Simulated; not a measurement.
## Single-point calculation, with input and output: Mo$_{3}$PtSi$_{6}$

- system: Mo$_{3}$PtSi$_{6}$ (slab, 10 atoms in the cell)
- method: DFT, PBEsol, plane waves, PAW, no spin polarisation

The structure derives from an entry of the Crystallography Open Database.

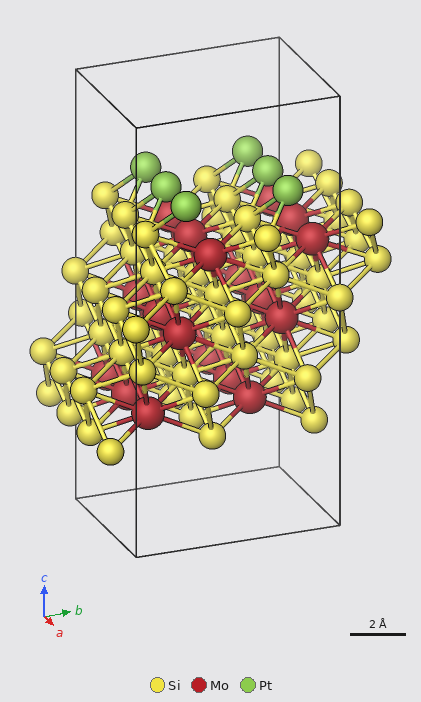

The structure as given in the input (ball-and-stick view of the 3 × 2 repeat of the cell, with the vacuum cut short, seen slightly off an axis; bonded neighbours outside the cell are drawn too). An atom can appear more than once, as a periodic image.

Input file:
```yaml
crystal:
  lattice:
    - [3.1900701689, 0.0, 0.0]
    - [-1.5950350845, 4.2234640872, 0.0]
    - [0.0, 0.0, 26.8870703529]
  atoms:
    - { symbol: Si, position: [0.429898355, 0.85979671, 0.3161370833] }
    - { symbol: Mo, position: [0.1426273684, 0.2852547368, 0.3529469047] }
    - { symbol: Si, position: [0.8553563818, 0.7107127636, 0.3897567261] }
    - { symbol: Si, position: [0.5725257234, 0.1450514468, 0.4259975806] }
    - { symbol: Mo, position: [0.2844988449, 0.5690762639, 0.4626677084] }
    - { symbol: Si, position: [0.9983956533, 0.9967586853, 0.5002320634] }
    - { symbol: Si, position: [0.7135468421, 0.4269292875, 0.5368272754] }
    - { symbol: Mo, position: [0.4216757548, 0.8438466265, 0.5702358158] }
    - { symbol: Si, position: [0.1319138935, 0.2624964794, 0.6037350739] }
    - { symbol: Pt, position: [0.8819138935, 0.5124964794, 0.658215421] }
basis:
  ecutwfc: 420
kpoints:
  mp_grid: { grid: [3, 2, 1] }
hamiltonian:
  xc: pbesol
scf:
  occupations: { method: gaussian, width: 0.1 }
output:
  forces: true
  eigenvalues: true
efield:
  axis: 3
  dipole_correction: true
  ramp_width: 0.04
```

Machine: 2 threads of Intel Xeon (Granite Rapids), 32 GiB of memory available, shared host.

Launched with:
```bash
dft run input.yaml --threads 2 --pin off --max-ram 5120MiB --backend cpu --events-out ev --progress --plain --runs-dir out
```

What the program printed:
```
Engine: dft, x86_64-unknown-linux-gnu
Pseudopotentials: kind: paw
Pseudopotential: Si, paw, valence charge 4, recommended cutoff 420 eV (normal), Si.paw
Pseudopotential: Mo, paw, valence charge 14, recommended cutoff 420 eV (normal), Mo.paw
Pseudopotential: Pt, paw, valence charge 18, recommended cutoff 420 eV (normal), Pt.paw
Functional definition: PBEsol
  exchange = pbesol_x
  correlation = pbesol_c
Crystal: 10 atoms, lattice volume = 362.253 Å³
Basis set: ecut = 420 eV, 7131 PW (Γ), exchange–correlation on 48×64×360 points (8 copies of the dense FFT grid, shifted against one another)
Bands: 52, of which v1, the nominal top of the filled ones, is band 42 counted from 1 (41 counted from 0)
Symmetry: 1 space group operations
Space group: P1 (ITA 1), of the structure as read, at distance tolerance 7.1e-5 Å
k-points: 4 of 6 (time reversal used)
Non-local potential: Si, projectors of the file, l = 0: 2, l = 1: 2, l = 2: 2
Non-local potential: Mo, projectors of the file, l = 0: 3, l = 1: 2, l = 2: 2, l = 3: 1
Non-local potential: Pt, projectors of the file, l = 0: 3, l = 1: 2, l = 2: 2, l = 3: 1
PAW form: soft (Blöchl's): semilocal exchange-correlation on the pseudo side does not see the compensation charge
PAW frozen core: Si, regenerated for the run's functional, and the local potential with it (the file was generated under x = pbe(κ = 0.804, μ = 0.2195149727645171), c = pbe(β = 0.06672455060314922))
PAW frozen core: Mo, regenerated for the run's functional, and the local potential with it (the file was generated under x = pbe(κ = 0.804, μ = 0.2195149727645171), c = pbe(β = 0.06672455060314922))
PAW frozen core: Pt, regenerated for the run's functional, and the local potential with it (the file was generated under x = pbe(κ = 0.804, μ = 0.2195149727645171), c = pbe(β = 0.06672455060314922))
PAW one-centre angular grid: Si, 110 points (default); XC on 64 Gauss nodes
PAW one-centre angular grid: Mo, 590 points (default); XC on 64 Gauss nodes
PAW one-centre angular grid: Pt, 590 points (default); XC on 64 Gauss nodes
Initial density: superposition of atomic densities (neutral atoms: chi_scale 0, normalization atom), corrected by the library's trained network
Initial wavefunctions: pseudopotential atomic-orbital guess
Functional: x = pbesol(κ = 0.804, μ = 0.12345679012345678), c = pbesol(β = 0.046)
SCF iter   1: F=—  HF=-30806.119924 eV  |F-HF|=—  |Δ(HF+E_count)|=         —  Δρ=1.16e-2  dr2=7.67e0  ethr=1.77e-3  p=-0.042 e·Å  D=-2.08e-2 V/Å  ΔV_dip=0.56 eV  dr2_dipole=4.01e0  V_vac-E_F(+/−)=5.32/4.76 eV  ⟨swp⟩=13.5  Hψ=1257  notcnv=0
efield: sawtooth ramp at fractional position 0.9672 (placed from the atoms, in the widest stretch of the axis that holds none; the zero of the levels goes with the place), width 0.0400; the density the first Hamiltonian is built on has a dipole p = -0.042 e·Å; the dipole correction subtracts the counter field D = -2.08e-2 V/Å, which shifts the + side's vacuum level by +0.56 eV against the − side's; the planar-averaged density in the ramp window peaks in size at 4.0e-6 e/Å³
preconditioner: auto → LDOS  [metal: Δε(μ)=0.089 eV  Ē_g=6.209 eV  σ=0.100 eV  W_gap=0.46  n_scr=56 (ndim 8)  ℏωp=14.1 eV  f_vac=0.536  D(μ)=6.04/eV (n_scr^D=28)  β→1.0]
SCF iter   2: F=—  HF=-30806.057320 eV  |F-HF|=—  |Δ(HF+E_count)|=   6.26e-2  Δρ=1.06e-2  dr2=6.75e0  ethr=1.77e-3  p=0.029 e·Å  D=1.46e-2 V/Å  ΔV_dip=-0.39 eV  dr2_dipole=3.44e0  V_vac-E_F(+/−)=5.08/5.48 eV  ⟨swp⟩=2.0  Hψ=267  notcnv=0  defer=14
SCF iter   3: F=—  HF=-30805.965922 eV  |F-HF|=—  |Δ(HF+E_count)|=   9.14e-2  Δρ=2.13e-3  dr2=2.20e-1  ethr=1.77e-3  p=-0.002 e·Å  D=-1.22e-3 V/Å  ΔV_dip=0.03 eV  dr2_dipole=1.21e-1  V_vac-E_F(+/−)=5.19/5.15 eV  ⟨swp⟩=2.0  Hψ=216  notcnv=0  defer=14
SCF iter   4: F=—  HF=-30805.965932 eV  |F-HF|=—  |Δ(HF+E_count)|=   9.75e-6  Δρ=5.16e-4  dr2=3.07e-3  ethr=2.62e-4  p=0.004 e·Å  D=1.92e-3 V/Å  ΔV_dip=-0.05 eV  dr2_dipole=1.06e-3  V_vac-E_F(+/−)=5.15/5.21 eV  ⟨swp⟩=1.0  Hψ=207  notcnv=0  defer=14
SCF iter   5: F=—  HF=-30805.965948 eV  |F-HF|=—  |Δ(HF+E_count)|=   1.64e-5  Δρ=2.47e-4  dr2=1.19e-3  ethr=3.66e-6  p=0.006 e·Å  D=3.11e-3 V/Å  ΔV_dip=-0.08 eV  dr2_dipole=7.32e-5  V_vac-E_F(+/−)=5.14/5.22 eV  ⟨swp⟩=2.0  Hψ=291  notcnv=0  defer=14
SCF iter   6: F=—  HF=-30805.965977 eV  |F-HF|=—  |Δ(HF+E_count)|=   2.91e-5  Δρ=1.37e-4  dr2=4.05e-4  ethr=1.41e-6  p=0.007 e·Å  D=3.65e-3 V/Å  ΔV_dip=-0.10 eV  dr2_dipole=2.96e-7  V_vac-E_F(+/−)=5.13/5.23 eV  ⟨swp⟩=1.0  Hψ=194  notcnv=0  defer=14
SCF iter   7: F=—  HF=-30805.965978 eV  |F-HF|=—  |Δ(HF+E_count)|=   1.05e-6  Δρ=7.88e-5  dr2=1.01e-4  ethr=4.82e-7  p=0.008 e·Å  D=4.21e-3 V/Å  ΔV_dip=-0.11 eV  dr2_dipole=2.00e-5  V_vac-E_F(+/−)=5.12/5.23 eV  ⟨swp⟩=1.8  Hψ=228  notcnv=0  defer=14
SCF iter   8: F=—  HF=-30805.965983 eV  |F-HF|=—  |Δ(HF+E_count)|=   4.18e-6  Δρ=4.35e-5  dr2=3.57e-5  ethr=1.21e-7  p=0.009 e·Å  D=4.51e-3 V/Å  ΔV_dip=-0.12 eV  dr2_dipole=1.09e-7  V_vac-E_F(+/−)=5.12/5.24 eV  ⟨swp⟩=1.8  Hψ=212  notcnv=0  defer=14
SCF iter   9: F=—  HF=-30805.965818 eV  |F-HF|=—  |Δ(HF+E_count)|=   1.65e-4  Δρ=2.28e-5  dr2=8.05e-6  ethr=4.25e-8  p=0.009 e·Å  D=4.58e-3 V/Å  ΔV_dip=-0.12 eV  dr2_dipole=8.32e-7  V_vac-E_F(+/−)=5.12/5.24 eV  ⟨swp⟩=1.8  Hψ=225  notcnv=0  defer=14
SCF iter  10: F=—  HF=-30805.965819 eV  |F-HF|=—  |Δ(HF+E_count)|=   1.08e-6  Δρ=8.47e-6  dr2=1.16e-6  ethr=9.58e-9  p=0.009 e·Å  D=4.55e-3 V/Å  ΔV_dip=-0.12 eV  dr2_dipole=1.11e-7  V_vac-E_F(+/−)=5.12/5.24 eV  ⟨swp⟩=1.8  Hψ=235  notcnv=0  defer=14
SCF iter  11: F=—  HF=-30805.965819 eV  |F-HF|=—  |Δ(HF+E_count)|=   3.33e-7  Δρ=3.77e-6  dr2=1.63e-7  ethr=1.38e-9  p=0.009 e·Å  D=4.54e-3 V/Å  ΔV_dip=-0.12 eV  dr2_dipole=1.76e-8  V_vac-E_F(+/−)=5.12/5.24 eV  ⟨swp⟩=2.2  Hψ=278  notcnv=0  defer=14
SCF iter  12: F=-30805.965819 eV  HF=-30805.965819 eV  |F-HF|=1.06e-8  |Δ(HF+E_count)|=   5.28e-8  Δρ=1.66e-6  dr2=2.08e-8  ethr=1.19e-10  p=0.009 e·Å  D=4.53e-3 V/Å  ΔV_dip=-0.12 eV  dr2_dipole=1.19e-9  V_vac-E_F(+/−)=5.12/5.24 eV  ⟨swp⟩=22.0  Hψ=1099  notcnv=0
SCF 1 converged in 12 iterations: F = -30805.965819 eV  dr2 = 2.08e-8
  greatest PAW one-centre occupation: 1.000 electrons in one spin orbital (limit 2), on the Pt atom at site 9 (counted from 0), in its partial waves of l = 0
```

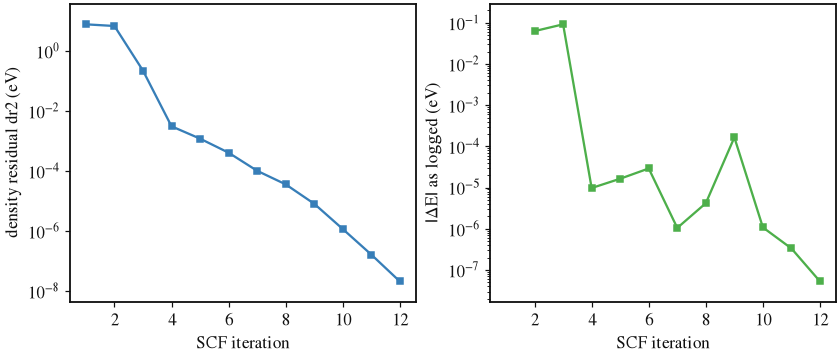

Convergence of the self-consistent field: density residual dr2 and size of the energy change against the SCF iteration. The residual falls at every step.

```
SCF converged after 12 iterations
Free energy (F): -30805.965819 eV
Harris-Foulkes:  -30805.965819 eV  (|F-HF|=1.06e-8)
Internal energy: -30805.904755 eV  (E = F + TS)
E sigma→0 (E₀):  -30805.935287 eV
Entropy (-TS):   -0.061065 eV (-6.106 meV/atom)
Fermi energy:    2.821916 eV
Dipole field:    D = 0.004563 V/Å  (p = 0.009136 e·Å, saw-weighted, corrected)
Work function:   Φ+ = 5.1150 eV   Φ− = 5.2376 eV
Levels:          The Fermi level and band energies are counted from a zero that moves with the ramp; work functions are not
--- Per-component energies (eV) ---
  E_band       = -1440.074272
  E_kinetic    = 2223.497413
  E_local      = -82563.780738  (includes V_loc(G=0)·N_el)
  E_nonlocal   = 791.857774
  E_hartree    = 40065.185889
  E_xc         = -1143.062926
  E_vxc        = -1278.349497  (∫ρ·V_xc dr)
  E_paw        = -21742.330757  (= ΣΔE_a)
  E_vpaw       = -743.484100  (= ΣTr[D̂ρ^β])
  E_aug_tail   = 0.000316  (compensation charges beyond the density's cutoff)
  E_efield     = 0.000021  (sawtooth field / dipole correction)
  E_vefield    = -0.173909  (∫n·V_field dr)
  E_ewald      = 31561.624012
  E_core_change = 1.104243  (= ΣΔE_core)
  E_smearing   = -0.061065  (= −TS)
  E_closure    = 0.000000  (closes the sum)
  Σ components = -30805.965819   (vs F -30805.965819, Δ=0.00e0)
--- Forces (eV/Å), atoms counted from 1 ---
  atom   1  Si     0.11641528     0.13442432     0.44699890
  atom   2  Mo    -0.23884116     0.13721555     0.85985082
  atom   3  Si    -0.11774886    -0.12125560    -0.81378529
  atom   4  Si     0.02752802     0.03664078    -0.34018277
  atom   5  Mo     0.15174589     0.06633562     0.00965224
  atom   6  Si     0.05063787    -0.12821210    -0.29448655
  atom   7  Si    -0.02073478     0.08557641    -0.17786079
  atom   8  Mo     0.03154511    -0.51099571     0.01793407
  atom   9  Si     1.26063756    -0.53255039     0.77237159
  atom  10  Pt    -1.26118201     0.83289056    -0.48047686
  max |Σ_I F_I| component: 6.94e-5 eV/Å
--- Band table (eV) ---
  k-point 0: bands = ["-94.3888", "-57.4246", "-57.3905", "-57.3749", "-48.8611", "-48.5322", "-48.4371", "-31.7503", "-31.6094", "-31.5899", "-31.5646", "-31.5386", "-31.5110", "-31.4674", "-31.4545", "-31.4291", "-9.8333", "-8.6980", "-6.9490", "-5.0536", "-3.5616", "-2.7938", "-2.0773", "-1.5755", "-1.1515", "-0.7036", "-0.4949", "-0.1506", "0.3598", "0.4256", "0.6675", "0.7181", "0.9113", "0.9741", "1.0611", "1.3497", "1.5313", "1.7928", "2.1671", "2.4812", "2.6970", "2.7406", "3.6490", "3.8652", "4.9703", "5.3403", "6.1637", "6.2599", "6.4367", "7.0793", "7.1447", "7.3960"]
  k-point 1: bands = ["-94.3888", "-57.4243", "-57.3901", "-57.3747", "-48.8612", "-48.5323", "-48.4374", "-31.7518", "-31.6180", "-31.5972", "-31.5807", "-31.5412", "-31.5144", "-31.4690", "-31.4555", "-31.4303", "-8.2765", "-7.7219", "-6.5638", "-6.2236", "-5.1275", "-4.4337", "-2.4915", "-2.1358", "-1.0152", "-0.4300", "-0.3645", "0.2465", "0.6182", "0.7581", "0.9595", "1.0274", "1.1596", "1.4569", "1.6527", "1.8328", "1.8679", "1.9948", "2.3498", "2.6456", "2.7084", "2.8371", "2.9625", "3.3408", "3.7276", "4.1891", "4.5481", "5.2105", "5.5279", "5.7128", "6.3699", "7.2019"]
  k-point 2: bands = ["-94.3879", "-57.4110", "-57.3763", "-57.3609", "-48.8687", "-48.5589", "-48.4343", "-31.7228", "-31.6660", "-31.6431", "-31.6306", "-31.5881", "-31.5709", "-31.5345", "-31.5148", "-31.4891", "-8.0443", "-7.1203", "-5.5227", "-4.6405", "-4.0726", "-3.1578", "-2.4631", "-2.0333", "-1.7571", "-1.2158", "-0.9836", "-0.2562", "-0.0249", "0.1252", "0.3574", "0.7243", "0.8407", "0.9374", "1.1070", "1.1397", "1.3360", "1.4483", "1.8060", "2.1486", "2.3951", "2.5379", "2.8423", "4.6491", "4.7810", "5.1694", "5.4080", "5.8759", "6.1147", "6.3314", "6.6817", "6.9640"]
  k-point 3: bands = ["-94.3879", "-57.4110", "-57.3762", "-57.3609", "-48.8688", "-48.5589", "-48.4344", "-31.7235", "-31.6682", "-31.6448", "-31.6315", "-31.5896", "-31.5718", "-31.5359", "-31.5151", "-31.4900", "-7.5234", "-6.7095", "-5.6237", "-4.9791", "-4.2706", "-3.4348", "-2.6835", "-2.1938", "-1.7559", "-1.1647", "-0.9672", "-0.2039", "0.0703", "0.3374", "0.4783", "0.6820", "0.8205", "0.9087", "1.0960", "1.1585", "1.3151", "1.4766", "1.8178", "2.1358", "2.4902", "2.7499", "2.8921", "4.1930", "4.5196", "4.9249", "5.0582", "5.3643", "5.5977", "5.9094", "6.0314", "6.5376"]
```

Summary:

- outcome: converged
- electrons treated: 84
- free energy: −30805.9658 eV
- Fermi energy: 2.822 eV
- gap on the k-point mesh: none (metallic)
- largest force (length of the vector): 1.586 eV/Å
- wall time: 2.7 s (CPU time 4.8 s)
- peak memory: 0.61 GiB

Settings chosen away from the usual ones: kpoints.mp_grid.grid set to [3, 2, 1] (from [10, 7, 1]). These settings are looser than, or depart from, a standard set-up, so the numbers are not reference values for this system. Spin–orbit coupling is left out, which matters for Pt.
